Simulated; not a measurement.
# Ta: why a crystal expands when it is heated

Ta in the cubic space group Im3̄m. Phonons at six volumes (PBEsol) give the vibrational free energy that is added to the static energy. Triangles mark the minima; the curves are shifted so that they don't overlap.

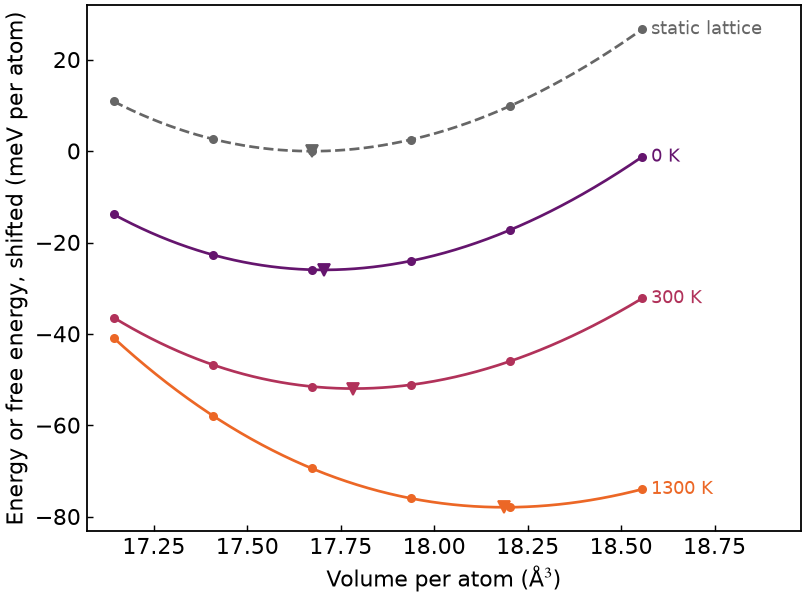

Zero-point vibrations alone move the best volume from 17.67 to 17.71 Å³ per atom, by 0.18 %. At 1300 K the minimum lies at 18.19 Å³, 2.7 % above that at 0 K. Where phonons soften on expansion, a larger volume gains entropy, and with temperature that outweighs the elastic cost.

Values given without a source come from calculations.

The run (DFPT phonons, PBEsol, Ta, 1 atom, k-mesh 20×20×20, cutoff 420 eV, q-mesh 4×4×4) took 73 s on 8 threads of Arm Neoverse V1, shared host.
